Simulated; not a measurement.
# Density of states of RbScS₂ by PBE, LDA and PBEsol

RbScS₂, trigonal, space group R3̄m (No. 166), with a = 3.830 Å and c = 22.656 Å. The same cell was run with PBE, LDA and PBEsol. Each set counts from its own valence-band top. Curves are smoothed (Gaussian, σ = 0.1 eV).

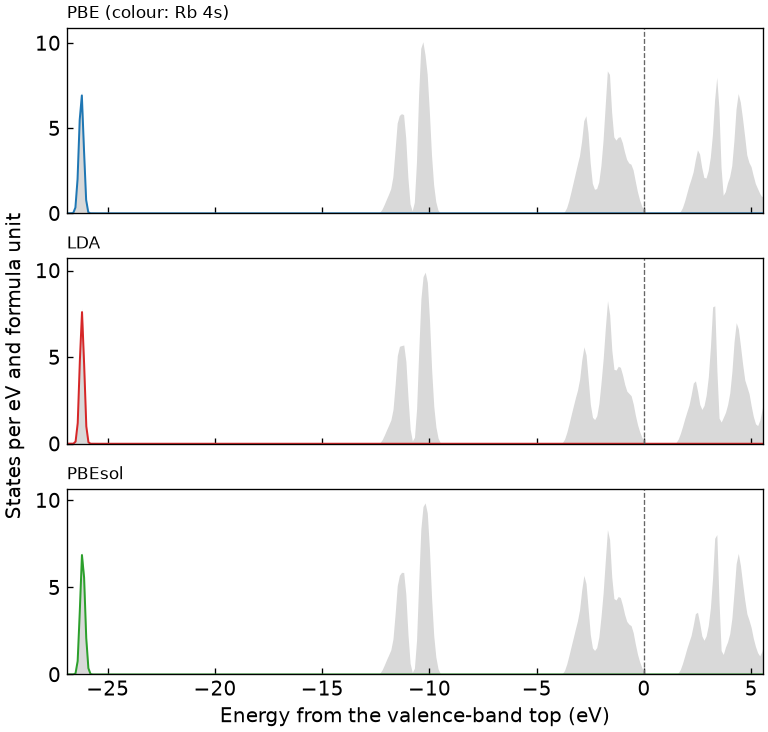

Means are taken over the group of filled bands that holds most of a shell.

| level | gap (eV) | mean energy of filled Rb 4s (eV) | mean energy of filled S 3p (eV) |
| --- | --- | --- | --- |
| PBE | 1.73 | −26.23 | −1.78 |
| LDA | 1.55 | −26.20 | −1.81 |
| PBEsol | 1.64 | −26.17 | −1.81 |

PBE gives the widest gap, 1.73 eV, and LDA the narrowest, 1.55 eV. The mean energies in the table differ by less than 0.1 eV.

Unless a measurement is named, the values are calculated.

Wall times of the underlying runs (SCF, bands and DOS, RbScS2, 4 atoms, k-mesh 8×8×8, cutoff 420 eV, dense mesh 14×14×14), all on 4 threads of Arm Neoverse V2, shared host:

| level | wall time |
| --- | --- |
| PBE | 8.7 s |
| LDA | 8.6 s |
| PBEsol | 8.7 s |
